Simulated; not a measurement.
# ZrF: one candidate of a structure search, part 2 of 4

Where does this trial cell of ZrF go when cell and atoms are let free?

DFT PBE+D3(BJ), scalar-relativistic, plane waves, PAW.

### 3 A loose first relaxation

input.yaml

```yaml
crystal:
  lattice:
    - [4.16726152, 0.0, 0.0]
    - [-2.08363076, 3.60895434, 0.0]
    - [0.0, 0.0, 6.54428683]
  atoms:
    - { symbol: Zr, position: [0.66666667, 0.33333333, 0.24754416] }
    - { symbol: Zr, position: [0.33333333, 0.66666667, 0.75245584] }
    - { symbol: F, position: [0.66666667, 0.33333333, 0.63650461] }
    - { symbol: F, position: [0.33333333, 0.66666667, 0.36349539] }
basis:
  ecutwfc: 420
kpoints:
  mp_grid: { grid: [6, 6, 4] }
hamiltonian:
  xc: pbe
  dispersion: d3bj
scf:
  occupations: { method: gaussian, width: 0.1 }
  lower_state_search: "off"
output:
  forces: true
  stress: true
  eigenvalues: true
relax:
  adjacent_minimum: "off"
  f_tol: 0.04
  max_steps: 70
  cell: { stress_tol: 0.4 }
```

Command:

```sh
$ dft run input.yaml --threads 1 --pin off --max-ram 2560MiB --backend cpu --events-out ev --progress --plain --runs-dir out
```

The log of the run:

```text
Warning: RAYON_NUM_THREADS=1 ignored (pool sized by the plan → 1); use --threads N
Engine: dft, aarch64-unknown-linux-gnu
Pseudopotentials: kind: paw
Pseudopotential: Zr, paw, valence charge 12, recommended cutoff 420 eV (normal), Zr.paw
Pseudopotential: F, paw, valence charge 7, recommended cutoff 420 eV (normal), F.paw
Functional definition: PBE
  parameter kappa = 0.804
  parameter beta = 0.06672455060314922
  exchange = pbe_x(kappa = kappa, mu = beta*pi^2/3)
  correlation = pbe_c(beta = beta)
Crystal: 4 atoms, lattice volume = 98.423 Å³
Basis set: ecut = 420 eV, 1911 PW (Γ), exchange–correlation on 60×60×90 points (8 copies of the dense FFT grid, shifted against one another)
Bands: 23, of which v1, the nominal top of the filled ones, is band 19 counted from 1 (18 counted from 0)
Symmetry: 12 space group operations
Space group: P-3m1 (ITA 164), of the structure as read, at distance tolerance 4.6e-5 Å
k-points: 24 of 144
Non-local potential: Zr, projectors of the file, l = 0: 3, l = 1: 2, l = 2: 2, l = 3: 2
Non-local potential: F, projectors of the file, l = 0: 2, l = 1: 2, l = 2: 1
PAW form: soft (Blöchl's): semilocal exchange-correlation on the pseudo side does not see the compensation charge
PAW one-centre angular grid: Zr, 590 points (default); XC on 64 Gauss nodes
PAW one-centre angular grid: F, 110 points (default); XC on 64 Gauss nodes
Initial density: superposition of atomic densities (neutral atoms: chi_scale 0, normalization atom), corrected by the library's trained network
Initial wavefunctions: pseudopotential atomic-orbital guess
Functional: x = pbe(κ = 0.804, μ = 0.2195149727645171), c = pbe(β = 0.06672455060314922)
SCF iter   1: F=—  HF=-9983.430843 eV  |F-HF|=—  |Δ(HF+E_count)|=         —  Δρ=8.83e-3  dr2=1.91e-1  ethr=1.77e-3  ⟨swp⟩=4.2  Hψ=2010  notcnv=0
preconditioner: auto → Kerker (q_TF=auto, 2.328 Å⁻¹)  [metal: Δε(μ)=0.090 eV  Ē_g=5.784 eV  σ=0.100 eV  W_gap=0.47  n_scr=22 (ndim 8)  ℏωp=15.9 eV  f_vac=0.000  D(μ)=5.21/eV (n_scr^D=42)]
SCF iter   2: F=—  HF=-9983.408193 eV  |F-HF|=—  |Δ(HF+E_count)|=   2.27e-2  Δρ=4.63e-3  dr2=8.08e-2  ethr=5.03e-4  ⟨swp⟩=1.0  Hψ=744  notcnv=0
SCF iter   3: F=—  HF=-9983.394503 eV  |F-HF|=—  |Δ(HF+E_count)|=   1.37e-2  Δρ=2.71e-3  dr2=2.45e-2  ethr=2.13e-4  ⟨swp⟩=2.0  Hψ=595  notcnv=0
SCF iter   4: F=—  HF=-9983.388957 eV  |F-HF|=—  |Δ(HF+E_count)|=   5.55e-3  Δρ=8.49e-4  dr2=1.36e-3  ethr=6.44e-5  ⟨swp⟩=2.0  Hψ=749  notcnv=0
SCF iter   5: F=—  HF=-9983.388830 eV  |F-HF|=—  |Δ(HF+E_count)|=   1.27e-4  Δρ=2.37e-4  dr2=9.40e-5  ethr=3.58e-6  ⟨swp⟩=2.0  Hψ=785  notcnv=0
SCF iter   6: F=—  HF=-9983.388726 eV  |F-HF|=—  |Δ(HF+E_count)|=   1.05e-4  Δρ=5.34e-5  dr2=4.00e-6  ethr=2.47e-7  ⟨swp⟩=3.0  Hψ=945  notcnv=0
SCF iter   7: F=—  HF=-9983.388727 eV  |F-HF|=—  |Δ(HF+E_count)|=   1.05e-6  Δρ=1.15e-5  dr2=1.17e-7  ethr=1.05e-8  ⟨swp⟩=2.0  Hψ=766  notcnv=0
SCF iter   8: F=-9983.388727 eV  HF=-9983.388727 eV  |F-HF|=1.96e-9  |Δ(HF+E_count)|=   5.67e-8  Δρ=3.11e-6  dr2=1.35e-8  ethr=2.63e-10  ⟨swp⟩=4.7  Hψ=1815  notcnv=0
SCF 1 converged in 8 iterations: F = -9983.388727 eV  dr2 = 1.35e-8
relax step   1: F+E_penalty+E_count = -9983.38872704 eV  Δ(F+E_penalty+E_count) = +0.000e0 eV  max|allowed force component| = 8.971e-1 eV/Å  Δτ_max = 0.0000 Å  P = -17.038 GPa  Ω = 98.423 Å³  (8 SCF iters, dr2 threshold 1.00e-7 eV, accepted)
Crystal: 4 atoms, lattice volume = 85.221 Å³
Basis set: ecut = 420 eV, 1701 PW (Γ), exchange–correlation on 60×60×90 points (8 copies of the dense FFT grid, shifted against one another)
Initial density: handed on by an earlier stage of this run
Initial wavefunctions: those handed on with the density
SCF iter   1: F=—  HF=-9986.079049 eV  |F-HF|=—  |Δ(HF+E_count)|=         —  Δρ=3.60e-2  dr2=3.96e0  ethr=3.10e-3  ⟨swp⟩=6.8  Hψ=2437  notcnv=0
preconditioner: auto → Kerker (q_TF=auto, 2.385 Å⁻¹)  [metal: Δε(μ)=0.003 eV  Ē_g=5.352 eV  σ=0.100 eV  W_gap=0.02  n_scr=22 (ndim 8)  ℏωp=17.1 eV  f_vac=0.000  D(μ)=4.14/eV (n_scr^D=34)]
SCF iter   2: F=—  HF=-9985.592208 eV  |F-HF|=—  |Δ(HF+E_count)|=   4.87e-1  Δρ=1.71e-2  dr2=1.71e0  ethr=3.10e-3  ⟨swp⟩=2.2  Hψ=905  notcnv=0
SCF iter   3: F=—  HF=-9985.245969 eV  |F-HF|=—  |Δ(HF+E_count)|=   3.46e-1  Δρ=1.25e-2  dr2=3.50e-1  ethr=3.10e-3  ⟨swp⟩=2.5  Hψ=872  notcnv=0
SCF iter   4: F=—  HF=-9985.168293 eV  |F-HF|=—  |Δ(HF+E_count)|=   7.77e-2  Δρ=4.03e-3  dr2=2.55e-2  ethr=9.21e-4  ⟨swp⟩=2.0  Hψ=904  notcnv=0
SCF iter   5: F=—  HF=-9985.164617 eV  |F-HF|=—  |Δ(HF+E_count)|=   3.68e-3  Δρ=1.20e-3  dr2=1.97e-3  ethr=6.70e-5  ⟨swp⟩=2.2  Hψ=683  notcnv=0
SCF iter   6: F=—  HF=-9985.164469 eV  |F-HF|=—  |Δ(HF+E_count)|=   1.48e-4  Δρ=3.24e-4  dr2=7.73e-5  ethr=5.19e-6  ⟨swp⟩=2.0  Hψ=769  notcnv=0
SCF iter   7: F=—  HF=-9985.164563 eV  |F-HF|=—  |Δ(HF+E_count)|=   9.41e-5  Δρ=5.39e-5  dr2=2.53e-6  ethr=2.03e-7  ⟨swp⟩=2.0  Hψ=764  notcnv=0
SCF iter   8: F=-9985.164564 eV  HF=-9985.164564 eV  |F-HF|=2.51e-8  |Δ(HF+E_count)|=   1.04e-6  Δρ=1.25e-5  dr2=1.75e-7  ethr=1.05e-9  ⟨swp⟩=7.0  Hψ=2673  notcnv=0
SCF 2 converged in 8 iterations: F = -9985.164564 eV  dr2 = 1.75e-7
relax step   2: F+E_penalty+E_count = -9985.16456406 eV  Δ(F+E_penalty+E_count) = -1.776e0 eV  max|allowed force component| = 1.458e0 eV/Å  Δτ_max = 0.1164 Å  P = -16.111 GPa  Ω = 85.221 Å³  energy of the carried Pulay correction = +2.309e-2 eV  (8 SCF iters, dr2 threshold 4.00e-7 eV, accepted)
Crystal: 4 atoms, lattice volume = 74.789 Å³
Basis set: ecut = 420 eV, 1473 PW (Γ), exchange–correlation on 60×60×90 points (8 copies of the dense FFT grid, shifted against one another)
SCF iter   1: F=—  HF=-9987.974714 eV  |F-HF|=—  |Δ(HF+E_count)|=         —  Δρ=4.50e-2  dr2=4.71e0  ethr=3.10e-3  ⟨swp⟩=8.1  Hψ=2738  notcnv=0
preconditioner: auto → Kerker (q_TF=auto, 2.437 Å⁻¹)  [metal: Δε(μ)=0.011 eV  Ē_g=5.336 eV  σ=0.100 eV  W_gap=0.06  n_scr=22 (ndim 8)  ℏωp=18.2 eV  f_vac=0.000  D(μ)=2.24/eV (n_scr^D=22)]
SCF iter   2: F=—  HF=-9987.356384 eV  |F-HF|=—  |Δ(HF+E_count)|=   6.18e-1  Δρ=2.35e-2  dr2=1.92e0  ethr=3.10e-3  ⟨swp⟩=2.0  Hψ=1041  notcnv=0
preconditioner: auto → Resta (q_TF=auto, 2.437 Å⁻¹)  ε∞=10.7  [insulator: Δε(μ)=0.126 eV  Ē_g=5.841 eV  σ=0.100 eV  W_gap=0.54  n_scr=22 (ndim 8)  ℏωp=18.2 eV  f_vac=0.000  D(μ)=0.98/eV (n_scr^D=2)  ε∞_Penn≈10.7]
SCF iter   3: F=—  HF=-9986.906009 eV  |F-HF|=—  |Δ(HF+E_count)|=   4.50e-1  Δρ=1.18e-2  dr2=4.81e-1  ethr=3.10e-3  ⟨swp⟩=2.2  Hψ=1029  notcnv=0
SCF iter   4: F=—  HF=-9986.781330 eV  |F-HF|=—  |Δ(HF+E_count)|=   1.25e-1  Δρ=4.75e-3  dr2=3.27e-2  ethr=1.27e-3  ⟨swp⟩=2.6  Hψ=838  notcnv=0
SCF iter   5: F=—  HF=-9986.776332 eV  |F-HF|=—  |Δ(HF+E_count)|=   5.00e-3  Δρ=1.41e-3  dr2=1.80e-3  ethr=8.61e-5  ⟨swp⟩=2.4  Hψ=893  notcnv=0
SCF iter   6: F=—  HF=-9986.776813 eV  |F-HF|=—  |Δ(HF+E_count)|=   4.81e-4  Δρ=3.14e-4  dr2=7.30e-5  ethr=4.75e-6  ⟨swp⟩=2.0  Hψ=766  notcnv=0
SCF iter   7: F=—  HF=-9986.776965 eV  |F-HF|=—  |Δ(HF+E_count)|=   1.52e-4  Δρ=8.42e-5  dr2=6.31e-6  ethr=1.92e-7  ⟨swp⟩=2.0  Hψ=768  notcnv=0
SCF iter   8: F=—  HF=-9986.776978 eV  |F-HF|=—  |Δ(HF+E_count)|=   1.34e-5  Δρ=2.09e-5  dr2=5.44e-7  ethr=1.66e-8  ⟨swp⟩=2.0  Hψ=794  notcnv=0
SCF iter   9: F=-9986.776979 eV  HF=-9986.776979 eV  |F-HF|=6.56e-9  |Δ(HF+E_count)|=   8.96e-7  Δρ=5.59e-6  dr2=3.66e-8  ethr=1.05e-9  ⟨swp⟩=6.2  Hψ=2379  notcnv=0
SCF 3 converged in 9 iterations: F = -9986.776979 eV  dr2 = 3.66e-8
relax step   3: F+E_penalty+E_count = -9986.77697902 eV  Δ(F+E_penalty+E_count) = -1.612e0 eV  max|allowed force component| = 5.369e-1 eV/Å  Δτ_max = 0.1649 Å  P = -13.486 GPa  Ω = 74.789 Å³  energy of the carried Pulay correction = +4.383e-2 eV  (9 SCF iters, dr2 threshold 4.00e-7 eV, accepted)
[... from here on, the SCF cycles and remarks between the steps are left out ...]
relax step   4: F+E_penalty+E_count = -9987.57744346 eV  Δ(F+E_penalty+E_count) = -8.005e-1 eV  max|allowed force component| = 8.833e-1 eV/Å  Δτ_max = 0.0850 Å  P = -8.032 GPa  Ω = 66.985 Å³  energy of the carried Pulay correction = +6.107e-2 eV  (8 SCF iters, dr2 threshold 4.00e-7 eV, accepted)
relax step   5: F+E_penalty+E_count = -9988.08442095 eV  Δ(F+E_penalty+E_count) = -5.070e-1 eV  max|allowed force component| = 6.257e-1 eV/Å  Δτ_max = 0.0440 Å  P = +0.609 GPa  Ω = 60.525 Å³  energy of the carried Pulay correction = +7.661e-2 eV  (8 SCF iters, dr2 threshold 4.00e-7 eV, accepted)
relax step   6: F+E_penalty+E_count = -9988.27379163 eV  Δ(F+E_penalty+E_count) = -1.894e-1 eV  max|allowed force component| = 1.172e0 eV/Å  Δτ_max = 0.0592 Å  P = +4.919 GPa  Ω = 58.002 Å³  energy of the carried Pulay correction = +8.302e-2 eV  (7 SCF iters, dr2 threshold 4.00e-7 eV, accepted)
relax step   7: F+E_penalty+E_count = -9988.44605417 eV  Δ(F+E_penalty+E_count) = -1.723e-1 eV  max|allowed force component| = 8.089e-1 eV/Å  Δτ_max = 0.0629 Å  P = +3.274 GPa  Ω = 59.064 Å³  energy of the carried Pulay correction = +8.030e-2 eV  (6 SCF iters, dr2 threshold 4.00e-7 eV, accepted)
relax step   8: F+E_penalty+E_count = -9988.60800043 eV  Δ(F+E_penalty+E_count) = -1.619e-1 eV  max|allowed force component| = 1.781e-1 eV/Å  Δτ_max = 0.1141 Å  P = +3.035 GPa  Ω = 60.658 Å³  energy of the carried Pulay correction = +7.628e-2 eV  (7 SCF iters, dr2 threshold 4.00e-7 eV, accepted)
relax step   9: F+E_penalty+E_count = -9988.61859243 eV  Δ(F+E_penalty+E_count) = -1.059e-2 eV  max|allowed force component| = 5.089e-1 eV/Å  Δτ_max = 0.0456 Å  P = -2.982 GPa  Ω = 64.306 Å³  energy of the carried Pulay correction = +6.736e-2 eV  (7 SCF iters, dr2 threshold 4.00e-7 eV, accepted)
relax step  10: F+E_penalty+E_count = -9988.64391332 eV  Δ(F+E_penalty+E_count) = -2.532e-2 eV  max|allowed force component| = 2.082e-1 eV/Å  Δτ_max = 0.0353 Å  P = +0.500 GPa  Ω = 63.281 Å³  energy of the carried Pulay correction = +6.983e-2 eV  (7 SCF iters, dr2 threshold 4.00e-7 eV, accepted)
relax step  11: F+E_penalty+E_count = -9988.64554925 eV  Δ(F+E_penalty+E_count) = -1.636e-3 eV  max|allowed force component| = 7.796e-3 eV/Å  Δτ_max = 0.0090 Å  P = -0.019 GPa  Ω = 63.517 Å³  energy of the carried Pulay correction = +6.926e-2 eV  (6 SCF iters, dr2 threshold 4.00e-7 eV, accepted)
relax step  12: F+E_penalty+E_count = -9988.66140595 eV  Δ(F+E_penalty+E_count) = -1.586e-2 eV  max|allowed force component| = 5.969e-3 eV/Å  Δτ_max = 0.0000 Å  P = +0.184 GPa  Ω = 63.517 Å³  stress off target by 1.25e0 GPa  SCF on the basis re-selected at this cell (its energy is not comparable with the rows above)  (6 SCF iters)
relax step  13: F+E_penalty+E_count = -9988.66492625 eV  Δ(F+E_penalty+E_count) = -3.520e-3 eV  max|allowed force component| = 3.712e-2 eV/Å  Δτ_max = 0.0098 Å  P = +0.368 GPa  Ω = 63.609 Å³  energy of the carried Pulay correction = -1.986e-4 eV  (5 SCF iters, dr2 threshold 4.00e-7 eV, accepted)
relax step  14: F+E_penalty+E_count = -9988.66537274 eV  Δ(F+E_penalty+E_count) = -4.465e-4 eV  max|allowed force component| = 1.719e-2 eV/Å  Δτ_max = 0.0116 Å  P = +0.124 GPa  Ω = 64.000 Å³  energy of the carried Pulay correction = -1.078e-3 eV  (6 SCF iters, dr2 threshold 4.00e-7 eV, accepted)
Basis set: ecut = 420 eV, 1249 PW (Γ), exchange–correlation on 48×48×108 points (8 copies of the dense FFT grid, shifted against one another)
iter 1 solved again at ethr=4.70e-8 eV; its pass at ethr=3.10e-3 eV (dr2=1.79e-5 eV) is discarded
SCF iter   1: F=—  HF=-9988.666695 eV  |F-HF|=—  |Δ(HF+E_count)|=         —  Δρ=1.17e-4  dr2=1.12e-6  ethr=4.70e-8  ⟨swp⟩=3.6  Hψ=4014  notcnv=0
preconditioner: auto → LDOS  [insulator: Δε(μ)=0.182 eV  Ē_g=17.112 eV  σ=0.100 eV  W_gap=0.74  n_scr=22 (ndim 8)  ℏωp=27.0 eV  f_vac=0.057  D(μ)=1.46/eV (n_scr^D=4)  ε∞_Penn≈3.5  β→1.0]
SCF iter   2: F=—  HF=-9988.666671 eV  |F-HF|=—  |Δ(HF+E_count)|=   2.37e-5  Δρ=4.33e-5  dr2=6.62e-7  ethr=2.95e-9  ⟨swp⟩=2.1  Hψ=875  notcnv=0
SCF iter   3: F=—  HF=-9988.666671 eV  |F-HF|=—  |Δ(HF+E_count)|=   7.12e-8  Δρ=3.21e-5  dr2=4.43e-7  ethr=1.74e-9  ⟨swp⟩=2.0  Hψ=803  notcnv=0
SCF iter   4: F=—  HF=-9988.666671 eV  |F-HF|=—  |Δ(HF+E_count)|=   8.46e-8  Δρ=1.36e-5  dr2=7.39e-8  ethr=1.17e-9  ⟨swp⟩=2.0  Hψ=690  notcnv=0
SCF iter   5: F=—  HF=-9988.666671 eV  |F-HF|=—  |Δ(HF+E_count)|=   1.73e-8  Δρ=2.77e-6  dr2=3.33e-9  ethr=1.94e-10  ⟨swp⟩=2.0  Hψ=711  notcnv=0
SCF iter   6: F=-9988.666671 eV  HF=-9988.666671 eV  |F-HF|=3.46e-11  |Δ(HF+E_count)|=  6.71e-10  Δρ=3.32e-7  dr2=4.36e-11  ethr=6.74e-12  ⟨swp⟩=4.2  Hψ=1801  notcnv=0
SCF 15 converged in 6 iterations: F = -9988.666671 eV  dr2 = 4.36e-11
relax step  15: F+E_penalty+E_count = -9988.66667068 eV  Δ(F+E_penalty+E_count) = -1.298e-3 eV  max|allowed force component| = 1.720e-2 eV/Å  Δτ_max = 0.0000 Å  P = +0.171 GPa  Ω = 64.000 Å³  stress off target by 1.94e-1 GPa  SCF on the basis re-selected at this cell (its energy is not comparable with the rows above)  (6 SCF iters)
basis re-selected at this cell: Δ(F+E_penalty+E_count) = -1.298e-3 eV, ΔP = +0.046 GPa vs the last step (what re-selecting the basis moved, of the pressure what is left beyond the Pulay correction that the steps carried, after the strain that the cell walked since its last selection, with what the two solves' SCF thresholds leave and, on support functions, any second-order correction that the steps lacked; it is no measure of the basis error at this ecutwfc). The dense FFT grid was sized anew with the basis: this SCF ran on 24×24×54 points, the steps before it on 24×24×50, so part of this shift can come from that change (see relax.cell in the input reference). This SCF's stress stands 1.94e-1 GPa from its target on what of the cell is left free (relax.cell.stress_tol is 4.00e-1 GPa) and its largest allowed force component is 1.72e-2 eV/Å (relax.f_tol is 4.00e-2 eV/Å): within both
SCF converged after 6 iterations
Free energy (F): -9988.666671 eV
Harris-Foulkes:  -9988.666671 eV  (|F-HF|=3.46e-11)
Internal energy: -9988.659361 eV  (E = F + TS)
E sigma→0 (E₀):  -9988.663016 eV
Entropy (-TS):   -0.007310 eV (-1.827 meV/atom)
Fermi energy:    11.838856 eV
--- Per-component energies (eV) ---
  E_band       = -262.747904
  E_kinetic    = 1081.217691
  E_local      = -2457.200293  (includes V_loc(G=0)·N_el)
  E_nonlocal   = 306.552301
  E_hartree    = 843.370021
  E_xc         = -483.876585
  E_vxc        = -587.695081  (∫ρ·V_xc dr)
  E_paw        = -6308.738156  (= ΣΔE_a)
  E_vpaw       = -292.366567  (= ΣTr[D̂ρ^β])
  E_aug_tail   = 0.004164  (compensation charges beyond the density's cutoff)
  E_ewald      = -2968.923145
  E_disp       = -1.065359  (pairwise vdW)
  E_smearing   = -0.007310  (= −TS)
  E_closure    = -0.000000  (closes the sum)
  Σ components = -9988.666671   (vs F -9988.666671, Δ=0.00e0)
--- Forces (eV/Å), atoms counted from 1 ---
  atom   1  Zr    -0.00000000     0.00000000    -0.00474879
  atom   2  Zr     0.00000000    -0.00000000     0.00474879
  atom   3  F      0.00000000    -0.00000000     0.01719923
  atom   4  F     -0.00000000     0.00000000    -0.01719923
  max |Σ_I F_I| component: 3.47e-18 eV/Å
--- Stress (GPa, compression-positive) ---
        0.159108       0.000000       0.000000
        0.000000       0.159108      -0.000000
        0.000000      -0.000000       0.193848
  P = ⅓ Tr σ = 0.1707 GPa (1.707 kbar)
--- Band table (eV; the first three rows and the last of 24) ---
  k-point 0: bands = ["-37.3322", "-37.2387", "-16.0814", "-15.5797", "-14.8997", "-14.8997", "-14.8222", "-14.8222", "-13.0234", "-12.6927", "4.1164", "5.0933", "5.2668", "5.2668", "5.3866", "5.3866", "8.6023", "10.2859", "12.5318", "12.9291", "12.9291", "13.1226", "13.1226"]
  k-point 1: bands = ["-37.3321", "-37.2388", "-16.0631", "-15.6060", "-14.8997", "-14.8997", "-14.8222", "-14.8222", "-12.9712", "-12.7369", "4.1460", "5.0207", "5.2577", "5.2577", "5.3964", "5.3964", "8.7791", "10.2083", "12.4723", "12.9383", "12.9383", "13.1082", "13.1082"]
  k-point 2: bands = ["-37.3321", "-37.2388", "-16.0426", "-15.6344", "-14.8996", "-14.8996", "-14.8223", "-14.8223", "-12.8657", "-12.8344", "4.1792", "4.9452", "5.2493", "5.2493", "5.4049", "5.4049", "8.9884", "10.0932", "12.4136", "12.9498", "12.9498", "13.0914", "13.0914"]
  k-point 23: bands = ["-37.1432", "-37.1432", "-15.9431", "-15.9431", "-15.5790", "-15.4005", "-15.1864", "-15.1864", "-12.8250", "-12.8250", "4.3094", "4.6414", "4.6868", "4.6868", "5.4067", "5.4067", "10.4487", "11.0527", "11.0527", "12.6287", "12.9494", "15.4081", "15.4081"]
--- Relaxed structure (13 steps of the walk, 13 accepted, 2 SCFs on fresh bases) ---
  F+E_penalty+E_count = -9988.66667068 eV   max|allowed force component| = 1.720e-2 eV/Å   (the final SCF, on the basis selected at the relaxed cell)
  cell:  # Å, volume = 63.9998 Å³
    - [3.14023685086591, -3.360726397445176e-32, 9.734517840875684e-33]
    - [-1.570118425432955, 2.7195248867499244, -1.353011556534418e-17]
    - [9.099483329389542e-33, -2.4534795609555173e-17, 7.494161757963763]
  atoms:
    - { symbol: Zr, position: [0.6666666666666666, 0.3333333333333333, 0.16898540584824562] }
    - { symbol: Zr, position: [0.3333333333333333, 0.6666666666666666, 0.8310145941517543] }
    - { symbol: F, position: [0.6666666666666666, 0.3333333333333333, 0.6462878454342948] }
    - { symbol: F, position: [0.3333333333333333, 0.6666666666666666, 0.353712154565705] }
```

It took 51 s on 1 thread of Arm Neoverse V1, shared host; peak memory 0.37 GiB.

Relaxation path:

| step | E - E(step 1) (eV/cell) | largest force component (eV/Å) | pressure (GPa) | volume (Å³) |
| --- | --- | --- | --- | --- |
| 1 | 0.0000 | 0.8971 | -17.04 | 98.42 |
| 2 | -1.7758 | 1.4576 | -16.11 | 85.22 |
| 3 | -3.3883 | 0.5369 | -13.49 | 74.79 |
| 4 | -4.1887 | 0.8833 | -8.03 | 66.98 |
| 5 | -4.6957 | 0.6257 | 0.61 | 60.53 |
| 6 | -4.8851 | 1.1722 | 4.92 | 58.00 |
| 7 | -5.0573 | 0.8089 | 3.27 | 59.06 |
| 8 | -5.2193 | 0.1781 | 3.04 | 60.66 |
| 9 | -5.2299 | 0.5089 | -2.98 | 64.31 |
| 10 | -5.2552 | 0.2082 | 0.50 | 63.28 |
| 11 | -5.2568 | 0.0078 | -0.02 | 63.52 |
| 12 | -5.2727 | 0.0060 | 0.18 | 63.52 |
| 13 | -5.2762 | 0.0371 | 0.37 | 63.61 |
| 14 | -5.2766 | 0.0172 | 0.12 | 64.00 |
| 15 | -5.2779 | 0.0172 | 0.17 | 64.00 |

Step 1 is the start. Steps 12, 15 each repeat the geometry before them on a plane-wave basis chosen anew, so the energy can jump there without any move.

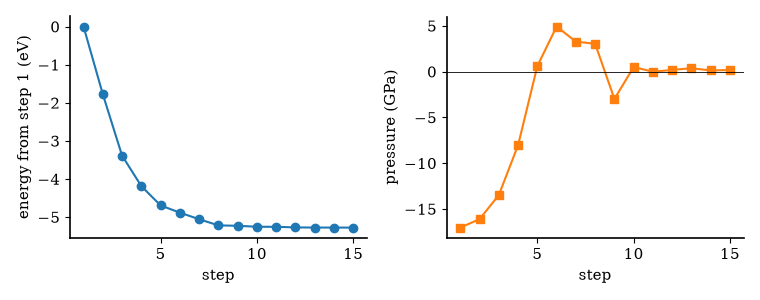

Energy and pressure along the relaxation.

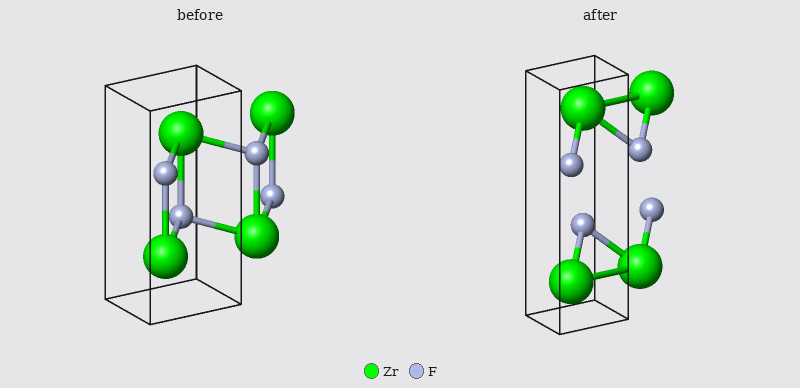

Before and after, at one scale.

|  | before | after | change |
| --- | --- | --- | --- |
| a (Å) | 4.167 | 3.140 | -24.6 % |
| b (Å) | 4.167 | 3.140 | -24.6 % |
| c (Å) | 6.544 | 7.494 | +14.5 % |
| volume (Å³/atom) | 24.61 | 16.00 | -35.0 % |
| shortest distance (Å) | 2.523 | 2.281 | -9.6 % |
| space group (0.01 Å) | P-3m1 | P-3m1 | same |

The run keeps the 12 symmetry operations of the start, so it could not have lowered the symmetry.

### 4 Spin check on a coarse mesh

input.yaml

```yaml
crystal:
  lattice:
    - [3.1402368509, 0.0, 0.0]
    - [-1.5701184254, 2.7195248867, 0.0]
    - [0.0, 0.0, 7.494161758]
  atoms:
    - { symbol: Zr, position: [0.6666666667, 0.3333333333, 0.1689854058], spin: 1.0 }
    - { symbol: Zr, position: [0.3333333333, 0.6666666667, 0.8310145942], spin: 1.0 }
    - { symbol: F, position: [0.6666666667, 0.3333333333, 0.6462878454] }
    - { symbol: F, position: [0.3333333333, 0.6666666667, 0.3537121546] }
basis:
  ecutwfc: 420
kpoints:
  mp_grid: { grid: [6, 6, 2] }
hamiltonian:
  xc: pbe
  dispersion: d3bj
scf:
  occupations: { method: gaussian, width: 0.1 }
  lower_state_search: "off"
output:
  forces: true
  stress: true
  eigenvalues: true
  populations: true
magnetization:
  spin_polarized: true
```

Command:

```sh
$ dft run input.yaml --threads 1 --pin off --max-ram 2560MiB --backend cpu --events-out ev --progress --plain --runs-dir out
```

The log of the run, cut to the lines that bear on the results:

```text
[...]
SCF converged after 15 iterations
Magnetization: 0.0000 μB (19.0000 up, 19.0000 down)
Absolute magnetization: 0.0000 μB (∫|ρ↑−ρ↓|, with the PAW one-centre terms)
Spin contamination: 0.0000 ħ² per cell (⟨S²⟩ above its minimum at these occupations)
[...]
       -0.000000       0.149160      -0.000000
       -0.000000      -0.000000       0.219820
  P = ⅓ Tr σ = 0.1727 GPa (1.727 kbar)
--- Band table (eV; the first three rows and the last of 28) ---
[... band rows left out ...]
[...]
--- Löwdin populations: 4 sites ---
  site symbol       q [e]    m [muB]
     0     Zr     11.4562     0.0000
     1     Zr     11.4562     0.0000
     2      F      7.4466    -0.0000
     3      F      7.4466    -0.0000
  spilling = 0.005112 (of n_electrons = 38.000000)
```

Run time: 5.7 s. Hardware: 1 thread of Arm Neoverse V1, shared host; peak memory 0.33 GiB.

Per atom:

```tsv
atom	Löwdin electrons
Zr1	11.46
Zr2	11.46
F3	7.45
F4	7.45
```

The Löwdin counts miss 0.19 of the 38 electrons, which the atomic orbitals do not span, so they are no charges.

The same cell is solved with trial moments on Zr. The largest site moment that stays is 0.00 μB and the cell's total 0.00 μB. The workflow keeps spin only above 0.25 μB on a site, so the next run goes without spin.

(Continued in part 3 of 4.)
